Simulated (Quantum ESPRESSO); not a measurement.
# Angle-resolved view of monolayer Al2ZnS4, part 4 of 9

How far below the vacuum do the levels of monolayer Al2ZnS4 lie, and where along the normal do they sit?

Quantum ESPRESSO 7.5; DFT, PBEsol, plane waves, ultrasoft GBRV pseudopotentials, scalar-relativistic.

So far. Step 2 (The crystal that the slab is cut from): At this level the gap is 0.37 eV on the k-mesh of the self-consistent run, which can miss the band edges.

## 6. Projected DOS and spectra

projwfc.x splits the states by atom and shell, which the spectra need, since each shell has its own cross section.

projwfc.in

```
&projwfc
  prefix = 'pes'
  outdir = './tmp'
  filpdos = 'pes'
  ngauss = 0
  degauss = 0.00882
  DeltaE = 0.05
  Emin = -29.04
  Emax = 12.96
/
```

The run is started by

```
$ OMP_NUM_THREADS=1 mpirun -n 4 projwfc.x -in projwfc.in > projwfc.out
```

The log of the run:

```text
[banner, memory and clock lines left out]
Program PROJWFC v.7.5 starts

          URL

     ./tmp/pes.save/

     IMPORTANT: XC functional enforced from input :
     Exchange-correlation= PBESOL
                           (   1   4  10   8   0   0   0)
     Any further DFT definition will be discarded
     Please, verify this is what you really want

     negative rho (up, down):  4.303E-04 0.000E+00

     Adding external electric field

     Computed dipole along edir(3) :
        Dipole                0.4118 Ry au,          1.0466 Debye
        Dipole field          0.0027 Ry au,

        Potential amp.       -0.2366 Ry
        Total length         43.5341 bohr

     Gaussian broadening (read from input): ngauss,degauss=   0    0.008820

     Calling projwave ....
     one sub-group per band group will be used

     linear algebra parallelized on   4 procs

  Problem Sizes
  natomwfc =           37
  nx       =           19
  nbnd     =           34
  nkstot   =           74
  npwx     =         2083
  nkb      =          108

     Atomic states used for projection
     (read from pseudopotential files):

     state #   1: atom   1 (S  ), wfc  1 (l=0 m= 1)
     state #   2: atom   1 (S  ), wfc  2 (l=1 m= 1)
     state #   3: atom   1 (S  ), wfc  2 (l=1 m= 2)
     state #   4: atom   1 (S  ), wfc  2 (l=1 m= 3)
     state #   5: atom   2 (Al ), wfc  1 (l=0 m= 1)
     state #   6: atom   2 (Al ), wfc  2 (l=1 m= 1)
     state #   7: atom   2 (Al ), wfc  2 (l=1 m= 2)
     state #   8: atom   2 (Al ), wfc  2 (l=1 m= 3)
     state #   9: atom   3 (S  ), wfc  1 (l=0 m= 1)
     state #  10: atom   3 (S  ), wfc  2 (l=1 m= 1)
     state #  11: atom   3 (S  ), wfc  2 (l=1 m= 2)
     state #  12: atom   3 (S  ), wfc  2 (l=1 m= 3)
     state #  13: atom   4 (Al ), wfc  1 (l=0 m= 1)
     state #  14: atom   4 (Al ), wfc  2 (l=1 m= 1)
     state #  15: atom   4 (Al ), wfc  2 (l=1 m= 2)
     state #  16: atom   4 (Al ), wfc  2 (l=1 m= 3)
     state #  17: atom   5 (S  ), wfc  1 (l=0 m= 1)
     state #  18: atom   5 (S  ), wfc  2 (l=1 m= 1)
     state #  19: atom   5 (S  ), wfc  2 (l=1 m= 2)
     state #  20: atom   5 (S  ), wfc  2 (l=1 m= 3)
     state #  21: atom   6 (Zn ), wfc  1 (l=0 m= 1)
     state #  22: atom   6 (Zn ), wfc  2 (l=1 m= 1)
     state #  23: atom   6 (Zn ), wfc  2 (l=1 m= 2)
     state #  24: atom   6 (Zn ), wfc  2 (l=1 m= 3)
     state #  25: atom   6 (Zn ), wfc  3 (l=2 m= 1)
     state #  26: atom   6 (Zn ), wfc  3 (l=2 m= 2)
     state #  27: atom   6 (Zn ), wfc  3 (l=2 m= 3)
     state #  28: atom   6 (Zn ), wfc  3 (l=2 m= 4)
     state #  29: atom   6 (Zn ), wfc  3 (l=2 m= 5)
     state #  30: atom   6 (Zn ), wfc  4 (l=0 m= 1)
     state #  31: atom   6 (Zn ), wfc  5 (l=1 m= 1)
     state #  32: atom   6 (Zn ), wfc  5 (l=1 m= 2)
     state #  33: atom   6 (Zn ), wfc  5 (l=1 m= 3)
     state #  34: atom   7 (S  ), wfc  1 (l=0 m= 1)
     state #  35: atom   7 (S  ), wfc  2 (l=1 m= 1)
     state #  36: atom   7 (S  ), wfc  2 (l=1 m= 2)
     state #  37: atom   7 (S  ), wfc  2 (l=1 m= 3)

 k =   0.0000000000  0.0000000000  0.0000000000
==== e(   1) =  -123.74094 eV ====
     psi = 0.997*[#  21]+0.001*[#  34]+0.001*[#  35]
    |psi|^2 = 1.000
==== e(   2) =   -78.09023 eV ====
     psi = 1.000*[#  22]
    |psi|^2 = 1.000
==== e(   3) =   -78.05425 eV ====
     psi = 0.545*[#  24]+0.454*[#  23]
    |psi|^2 = 1.000
==== e(   4) =   -78.05425 eV ====
     psi = 0.545*[#  23]+0.454*[#  24]
    |psi|^2 = 1.000
==== e(   5) =   -15.21532 eV ====
     psi = 0.530*[#   1]+0.264*[#   5]+0.101*[#   9]+0.037*[#  13]+0.017*[#  17]
          +0.016*[#  14]+0.013*[#   6]+0.010*[#   2]+0.004*[#  31]+0.003*[#  10]
          +0.002*[#  18]
    |psi|^2 = 0.997
==== e(   6) =   -14.52750 eV ====
     psi = 0.293*[#   9]+0.199*[#  17]+0.196*[#  13]+0.121*[#   6]+0.118*[#   1]
          +0.030*[#  31]+0.014*[#  18]+0.011*[#  10]+0.006*[#  30]+0.006*[#   5]
          +0.001*[#  14]
    |psi|^2 = 0.997
==== e(   7) =   -12.95459 eV ====
     psi = 0.397*[#  17]+0.245*[#   9]+0.190*[#  14]+0.051*[#   6]+0.029*[#  31]
          +0.022*[#  13]+0.019*[#  30]+0.018*[#   1]+0.013*[#  10]+0.010*[#  34]
          +0.003*[#   5]
    |psi|^2 = 0.997
==== e(   8) =   -11.64559 eV ====
     psi = 0.638*[#  34]+0.263*[#  30]+0.042*[#  31]+0.023*[#  25]+0.011*[#  17]
          +0.008*[#  35]+0.005*[#  18]+0.003*[#   9]+0.001*[#  21]+0.001*[#  13]

    |psi|^2 = 0.996
==== e(   9) =    -6.85031 eV ====
     psi = 0.387*[#  10]+0.115*[#   2]+0.103*[#  18]+0.099*[#   5]+0.095*[#   6]
          +0.066*[#  13]+0.038*[#  17]+0.032*[#   1]+0.022*[#  25]+0.021*[#  14]
          +0.008*[#  31]+0.004*[#  30]+0.002*[#  34]+0.002*[#   9]
    |psi|^2 = 0.993
==== e(  10) =    -5.63541 eV ====
     psi = 0.483*[#  29]+0.320*[#  28]+0.060*[#  26]+0.057*[#  36]+0.040*[#  27]
          +0.038*[#  37]+0.001*[#  32]
    |psi|^2 = 0.999
==== e(  11) =    -5.63541 eV ====
     psi = 0.483*[#  28]+0.320*[#  29]+0.060*[#  27]+0.057*[#  37]+0.040*[#  26]
          +0.038*[#  36]+0.001*[#  33]
    |psi|^2 = 0.999
==== e(  12) =    -5.19392 eV ====
     psi = 0.786*[#  25]+0.071*[#   2]+0.058*[#  18]+0.016*[#  30]+0.015*[#   9]
          +0.014*[#   5]+0.012*[#  35]+0.011*[#   6]+0.005*[#   1]+0.005*[#  34]
          +0.003*[#  10]+0.002*[#  13]
    |psi|^2 = 0.999
==== e(  13) =    -5.02128 eV ====
     psi = 0.768*[#  26]+0.117*[#  27]+0.096*[#  29]+0.015*[#  28]+0.003*[#  19]

    |psi|^2 = 0.999
==== e(  14) =    -5.02128 eV ====
     psi = 0.768*[#  27]+0.117*[#  26]+0.096*[#  28]+0.015*[#  29]+0.003*[#  20]

    |psi|^2 = 0.999
==== e(  15) =    -4.38380 eV ====
     psi = 0.425*[#   2]+0.154*[#  18]+0.116*[#  25]+0.060*[#  10]+0.053*[#   9]
          +0.040*[#  31]+0.033*[#  35]+0.028*[#  13]+0.019*[#   5]+0.017*[#   6]
          +0.015*[#  34]+0.010*[#   1]+0.009*[#  17]+0.006*[#  30]+0.005*[#  14]

    |psi|^2 = 0.990
==== e(  16) =    -3.60784 eV ====
     psi = 0.884*[#   3]+0.085*[#   7]+0.012*[#  11]
    |psi|^2 = 0.982
[...]
psi = 0.884*[#   4]+0.085*[#   8]+0.012*[#  12]
[...]
psi = 0.258*[#  18]+0.218*[#  10]+0.187*[#   2]+0.120*[#  35]+0.103*[#  31]
          +0.046*[#  30]+0.021*[#  34]+0.015*[#  17]+0.009*[#   5]+0.004*[#   9]
          +0.002*[#  14]+0.001*[#  25]
[...]
psi = 0.668*[#  11]+0.283*[#  19]+0.017*[#   3]+0.008*[#   7]+0.001*[#  15]

[...]
psi = 0.668*[#  12]+0.283*[#  20]+0.017*[#   4]+0.008*[#   8]+0.001*[#  16]

[...]
psi = 0.498*[#  19]+0.193*[#  11]+0.112*[#  15]+0.108*[#  20]+0.042*[#  12]
          +0.024*[#  16]+0.005*[#   7]+0.004*[#   3]+0.002*[#  32]+0.001*[#  26]
[...]
+0.003*[#  32]+0.002*[#  36]
[...]
k =   0.0000000000  0.2886752688  0.0000000000
[...]
psi = 0.988*[#  21]+0.007*[#  33]+0.003*[#  37]
[...]
psi = 1.000*[#  22]
[...]
psi = 0.999*[#  24]
[...]
psi = 0.998*[#  23]
[...]
+0.006*[#   2]+0.002*[#  10]
[...]
+0.003*[#  30]+0.002*[#  31]+0.001*[#   9]
[...]
psi = 0.711*[#  29]+0.202*[#  26]+0.081*[#  36]+0.004*[#  32]
[...]
+0.001*[#  30]+0.001*[#  33]
[...]
psi = 0.773*[#  26]+0.220*[#  29]+0.005*[#  19]
[...]
+0.002*[#  33]+0.002*[#   1]
[...]
+0.004*[#  36]+0.003*[#  32]+0.001*[#  26]
[...]
k =   0.0000000000  0.3849003584  0.0000000000
[...]
psi = 0.989*[#  21]+0.005*[#  33]+0.004*[#  37]
[...]
psi = 0.999*[#  22]
[...]
psi = 0.999*[#  24]
[...]
psi = 0.998*[#  23]+0.001*[#  36]
[...]
+0.006*[#  27]+0.006*[#  14]+0.002*[#  30]
[...]
psi = 0.623*[#  29]+0.298*[#  26]+0.072*[#  36]+0.004*[#  32]
[...]
psi = 0.671*[#  26]+0.321*[#  29]+0.005*[#  19]
[...]
+0.002*[#  35]+0.001*[#   5]+0.001*[#  31]
[...]
+0.002*[#  16]+0.001*[#   8]+0.001*[#  25]
[...]
+0.003*[#  27]+0.003*[#   2]+0.002*[#  17]
[...]
k =   0.0000000000  0.4811254480  0.0000000000
[...]
psi = 0.991*[#  21]+0.006*[#  37]+0.002*[#  33]
[...]
psi = 0.999*[#  22]
[...]
psi = 0.999*[#  24]
[...]
psi = 0.998*[#  23]+0.001*[#  36]
[...]
psi = 0.566*[#  26]+0.427*[#  29]+0.005*[#  19]
[...]
k =   0.0000000000 -0.5773505376  0.0000000000
[...]
psi = 0.992*[#  21]+0.006*[#  37]
[...]
psi = 0.999*[#  22]
[...]
psi = 0.999*[#  24]
[...]
psi = 0.998*[#  23]+0.001*[#  36]
[...]
psi = 0.520*[#  26]+0.473*[#  29]+0.005*[#  19]
[...]
k =   0.0833333333  0.0481125449  0.0000000000
[...]
psi = 0.994*[#  21]+0.002*[#  32]
[...]
psi = 1.000*[#  22]
[...]
psi = 0.753*[#  23]+0.246*[#  24]
[...]
psi = 0.753*[#  24]+0.246*[#  23]
[...]
k =   0.0833333333  0.1443376345  0.0000000000
[...]
psi = 0.991*[#  21]+0.004*[#  33]+0.001*[#  32]
[...]
psi = 1.000*[#  22]
[...]
psi = 0.750*[#  24]+0.249*[#  23]
[...]
psi = 0.750*[#  23]+0.249*[#  24]
[...]
k =   0.0833333333  0.2405627241  0.0000000000
[...]
psi = 0.988*[#  21]+0.006*[#  33]+0.002*[#  37]
[...]
psi = 1.000*[#  22]
[...]
psi = 0.901*[#  24]+0.098*[#  23]
[...]
psi = 0.900*[#  23]+0.098*[#  24]
[...]
+0.001*[#  15]+0.001*[#  17]
[...]
+0.002*[#  35]+0.001*[#  31]
[...]
+0.002*[#  32]+0.001*[#   1]
[...]
+0.007*[#   1]+0.007*[#  19]+0.007*[#   4]+0.006*[#  11]+0.0
[... cut ...]
[...]
+0.001*[#   8]
[...]
+0.002*[#  33]+0.002*[#   6]+0.002*[#  25]
[...]
+0.003*[#  31]+0.002*[#  19]+0.001*[#  15]
[...]
+0.001*[#   1]+0.001*[#   6]
[...]
+0.002*[#   2]+0.001*[#  37]
[...]
+0.001*[#  37]
[...]
+0.002*[#  16]+0.001*[#  33]
[...]
+0.002*[#   1]+0.002*[#  17]+0.002*[#  29]
[...]
k =  -0.5000000000 -0.2886752696  0.0000000000
[...]
psi = 0.992*[#  21]+0.005*[#  36]+0.002*[#  37]
[...]
psi = 0.999*[#  22]
[...]
psi = 0.749*[#  23]+0.250*[#  24]
[...]
psi = 0.749*[#  24]+0.249*[#  23]+0.001*[#  37]
[...]
+0.001*[#  10]
[...]
+0.003*[#  35]+0.001*[#  36]+0.001*[#  17]
[...]
+0.002*[#  16]+0.001*[#  14]+0.001*[#  27]+0.001*[#  33]
[...]
+0.002*[#   1]+0.002*[#  32]+0.001*[#   7]
[...]
+0.001*[#  16]+0.001*[#  17]+0.001*[#   4]+0.001*[#  19]
[...]
+0.015*[#  36]+0.003*[#  33]+0.001*[#  20]+0.001*[#  32]
[...]
+0.001*[#   5]+0.001*[#  10]+0.001*[#  33]
[...]
+0.001*[#  19]
[...]
+0.002*[#  15]+0.002*[#  17]
[...]
+0.009*[#  11]+0.005*[#  16]+0.003*[#  20]+0.002*[#  15]
[...]
+0.002*[#  36]+0.001*[#  31]
[...]
+0.001*[#  26]
[...]
+0.002*[#   8]
[...]
+0.003*[#  36]+0.002*[#  15]+0.002*[#   7]+0.001*[#  32]
[...]
+0.003*[#  19]+0.002*[#  16]+0.001*[#  11]
[...]
+0.003*[#  12]+0.002*[#  36]+0.002*[#  28]+0.001*[#   5]
[...]
+0.001*[#  12]
    |psi|^2 = 0.840
==== e(  27) =     1.41363 eV ====
     psi = 0.340*[#  13]+0.079*[#   5]+0.067*[#  11]+0.052*[#  19]+0.031*[#   3]
[...]
+0.002*[#  16]+0.001*[#   1]+0.001*[#   6]+0.001*[#   7]
    |psi|^2 = 0.728
==== e(  28) =     2.41293 eV ====
     psi = 0.235*[#   5]+0.106*[#   6]+0.083*[#   9]+0.062*[#   3]+0.048*[#  10]
[...]
+0.003*[#   8]+0.003*[#  32]+0.002*[#  30]+0.002*[#  37]
    |psi|^2 = 0.806
==== e(  29) =     3.83787 eV ====
     psi = 0.156*[#  14]+0.049*[#   6]+0.031*[#   9]+0.031*[#   7]+0.031*[#  15]
[...]
|psi|^2 = 0.475
==== e(  30) =     4.63178 eV ====
     psi = 0.136*[#  14]+0.088*[#  31]+0.086*[#  15]+0.081*[#  17]+0.072*[#  30]
[...]
|psi|^2 = 0.720
==== e(  31) =     4.78137 eV ====
     psi = 0.331*[#   8]+0.135*[#  16]+0.110*[#   7]+0.083*[#   4]+0.045*[#  15]
[...]
|psi|^2 = 0.792
==== e(  32) =     5.39315 eV ====
     psi = 0.202*[#  32]+0.167*[#  31]+0.112*[#  34]+0.067*[#  33]+0.025*[#  14]
[...]
+0.009*[#  10]+0.008*[#   2]+0.007*[#   8]+0.004*[#   1]+0.004*[#  29]
          +0.003*[#  17]+0.003*[#  15]+0.003*[#   5]+0.003*[#  19]+0.002*[#  18]
          +0.001*[#  28]+0.001*[#   3]+0.001*[#  16]
    |psi|^2 = 0.713
==== e(  33) =     5.61863 eV ====
     psi = 0.266*[#  30]+0.061*[#  36]+0.042*[#  14]+0.042*[#  31]+0.040*[#  18]
          +0.034*[#   6]+0.023*[#  34]+0.020*[#  37]+0.019*[#  19]+0.013*[#  32]
          +0.013*[#  11]+0.009*[#  35]+0.007*[#   3]+0.006*[#  20]+0.005*[#   7]
          +0.004*[#  33]+0.004*[#  12]+0.004*[#  17]+0.003*[#  10]+0.002*[#   2]
          +0.002*[#   4]+0.002*[#  13]+0.002*[#  21]+0.002*[#   9]+0.002*[#   8]
          +0.002*[#  29]
    |psi|^2 = 0.632
==== e(  34) =     6.58747 eV ====
     psi = 0.170*[#  31]+0.054*[#   7]+0.020*[#  13]+0.019*[#  18]+0.018*[#   8]
          +0.017*[#   6]+0.016*[#  11]+0.015*[#  19]+0.015*[#   3]+0.014*[#  15]
          +0.012*[#   5]+0.011*[#  32]+0.010*[#  34]+0.007*[#   1]+0.006*[#   2]
          +0.005*[#  12]+0.005*[#  20]+0.005*[#   4]+0.005
```

Run time: 2.7 s. Hardware: 4 MPI ranks of Intel Xeon Platinum 8488C (Sapphire Rapids), shared host; 10 s of CPU time.

Numbers from this step:

```
zero of energy                                 : Fermi level
share of occupied states in no projected shell : 0.0065 of the occupied states in the window
DOS at the Fermi level                         : 0.9088 states/eV/cell
```

The DOS has structure finer than the step of the table below, so its rows give means over 1 eV, whole bins alone (the curve runs from -17.9 to 3.28 eV). Peaks (eV: height): total -13.5: 5.99, -6.4: 15.3, -6.0: 18.1, -2.8: 6.16; S 3p -6.5: 4.27, -4.9: 4.36, -2.8: 5.19, -0.8: 4.40; Zn 3d -6.0: 14.8; Al 3p -6.5: 1.13, 0.8: 1.17, 2.2: 1.22, 3.0: 2.17; S 3s -15.0: 2.82, -14.3: 2.08, -13.5: 4.72, -11.7: 2.46.

Table of DOS by E, zero at the Fermi level; means over each step; 7 of 8 lines; values in states/eV/cell:

| E (eV) | total | S 3p | Zn 3d | Al 3p | S 3s | Al 3s | Zn 4p |
| --- | --- | --- | --- | --- | --- | --- | --- |
| -17 | 2.4e-5 | 0 | 0 | 0 | 1.6e-5 | 7.1e-6 | 0 |
| -16 | 0.704 | 0.0127 | 2.0e-5 | 0.0993 | 0.457 | 0.131 | 0.00208 |
| -15 | 2.44 | 0.0347 | 3.5e-4 | 0.506 | 1.70 | 0.179 | 0.0183 |
| -14 | 2.20 | 0.0222 | 0.00232 | 0.404 | 1.64 | 0.0690 | 0.0453 |
| -13 | 0.772 | 0.00792 | 0.00457 | 0.0890 | 0.592 | 0.0164 | 0.0284 |
| -12 | 1.86 | 0.0136 | 0.105 | 0.00124 | 1.27 | 0.00107 | 0.347 |
| -11 | 0.0178 | 6.1e-5 | 0.00134 | 2.9e-6 | 0.0127 | 0 | 0.00346 |
| -10 | 0 | 0 | 0 | 0 | 0 | 0 | 0 |
| -9 | 0.589 | 0.356 | 1.8e-4 | 0.0462 | 0.0113 | 0.169 | 1.6e-4 |
| -8 | 2.24 | 1.35 | 0.0196 | 0.150 | 0.120 | 0.577 | 0.00664 |
| -7 | 2.98 | 1.25 | 1.15 | 0.306 | 0.0602 | 0.160 | 0.0123 |
| -6 | 11.6 | 2.68 | 7.80 | 0.610 | 0.137 | 0.138 | 0.0756 |
| -5 | 4.53 | 3.17 | 0.361 | 0.572 | 0.114 | 0.0799 | 0.0463 |
| -4 | 3.92 | 3.04 | 0.141 | 0.309 | 0.106 | 0.0305 | 0.0778 |
| -3 | 3.73 | 3.13 | 0.105 | 0.136 | 0.0478 | 0.0220 | 0.204 |
| -2 | 1.09 | 0.749 | 0.0833 | 0.00707 | 0.0206 | 0.00710 | 0.162 |
| -1 | 2.95 | 2.38 | 0.151 | 0.0268 | 0.0675 | 0.0191 | 0.232 |
| 0 | 1.03 | 0.399 | 0.0358 | 0.255 | 0.0740 | 0.126 | 0.0380 |
| 1 | 2.24 | 0.482 | 0.00137 | 0.615 | 0.128 | 0.616 | 0.00562 |
| 2 | 2.95 | 0.679 | 0.00132 | 0.700 | 0.223 | 0.819 | 0.0149 |

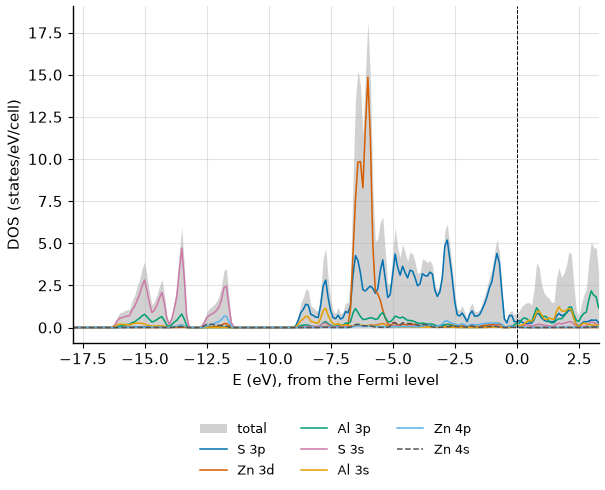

DOS, plotted against E.

Sums over each group's atoms; a table of it gives point samples, which can step over narrow peaks. Table of DOS of the group by E, zero at the Fermi level; 7 of 15 lines; values in states/eV:

| E (eV) | other layers: Zn 3d | layer 1: S 3p | layer 3: S 3p | inner group: S 3p | other layers: S 3p | layer 2: Al 3p | other layers: S 3s |
| --- | --- | --- | --- | --- | --- | --- | --- |
| -17.5 | 0 | 0 | 0 | 0 | 0 | 0 | 0 |
| -15.0 | 3.6e-4 | 0.0147 | 0.0109 | 0.0145 | 8.0e-5 | 0.511 | 2.4e-4 |
| -12.5 | 0.0249 | 1.2e-5 | 6.0e-4 | 0.00279 | 0.00800 | 4.8e-4 | 0.561 |
| -10.0 | 0 | 0 | 0 | 0 | 0 | 0 | 0 |
| -7.5 | 0.0218 | 0.150 | 0.490 | 0.355 | 8.2e-4 | 0.108 | 7.9e-4 |
| -5.0 | 0.193 | 1.71 | 0.383 | 0.696 | 0.270 | 0.236 | 0.0190 |
| -2.5 | 0.104 | 0.0289 | 0.292 | 0.565 | 0.586 | 0.0122 | 0.0144 |
| 0.0 | 0.0332 | 0.0389 | 0.00318 | 0.0183 | 0.296 | 0.251 | 4.0e-4 |
| 2.5 | 3.0e-4 | 0.0810 | 0.0673 | 0.0323 | 0.00414 | 0.355 | 2.3e-4 |

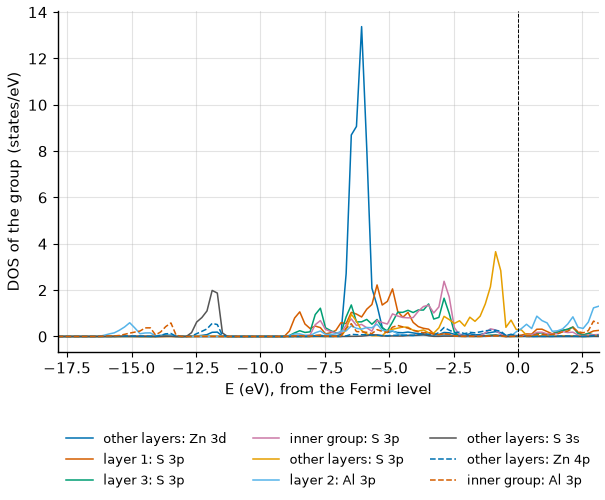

DOS of the group, plotted against E.

This run's widths, added to any smearing of the DOS itself: Gaussian 0.45 eV, Lorentzian 0.1 eV plus 0.03 an eV of depth. Intensity against binding energy, zero at the Fermi level; values in % of the maximum within 13 eV:

| binding energy (eV) | 21.2 eV | 100 eV | 150 eV | 1486.7 eV | 9251.7 eV |
| --- | --- | --- | --- | --- | --- |
| 0 | 5.86 | 1.94 | 1.55 | 2.05 | 3.91 |
| 2 | 17.0 | 4.28 | 3.71 | 4.86 | 9.04 |
| 4 | 81.7 | 25.0 | 18.0 | 16.0 | 28.5 |
| 6 | 92.6 | 96.0 | 95.1 | 94.6 | 51.5 |
| 8 | 40.3 | 16.1 | 11.2 | 12.0 | 28.0 |
| 10 | 1.98 | 1.25 | 0.968 | 1.58 | 5.51 |
| 12 | - | 4.20 | 3.67 | 17.5 | 97.7 |
| 14 | - | 10.5 | 7.24 | 24.7 | 123 |
| 16 | - | 8.50 | 5.29 | 13.1 | 58.3 |

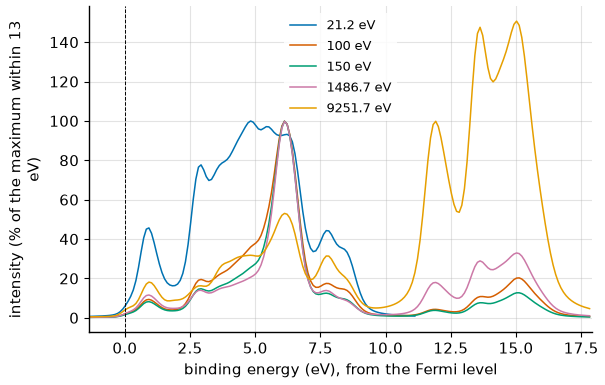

Intensity against binding energy.

(Part 4 of 9 ends here.)

[Logs are printed without paths, hosts, clocks, repeated set-up lines and the standing remarks that a program may print on its own settings, such as how far it seeks lower states.]

[Hosts, paths, dates, database ids (printed as entryN), source tags and the programs' standing remarks are cut or masked in the printed files.]

[Maps of the electrostatic potential energy from the unnamed code leave out the sawtooth potential of an applied field or a dipole correction, so their vacuum need not be flat; work functions include it.]
